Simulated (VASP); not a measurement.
# How the atoms sit in HfW₂

HfW₂ (space group Fd3̄m, No. 227); a = 7.557 Å. This is the relaxed structure, by r²SCAN in VASP.

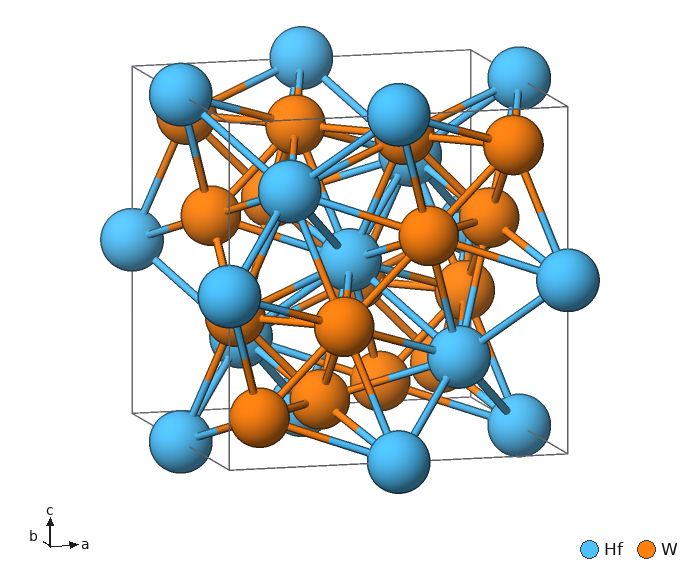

The frame is the conventional cell.

Each Hf has twelve W and four Hf neighbours, twelve at 3.13 Å and four at 3.27 Å. Around each W lie six W, 2.67 Å away.

With 8 formula units in a cell of 431.6 Å³ the density is 16.81 g/cm³. The relaxed cell's volume is 1.0 % smaller than the measured one.

Measured cost: 4.4 min on 2 MPI ranks of Intel Xeon Platinum 8259CL at 2.50GHz (Skylake/Cascade Lake), shared host (VASP, cell relaxation, r2SCAN, HfW2, 6 atoms, k-mesh 6×6×6, cutoff 520 eV).
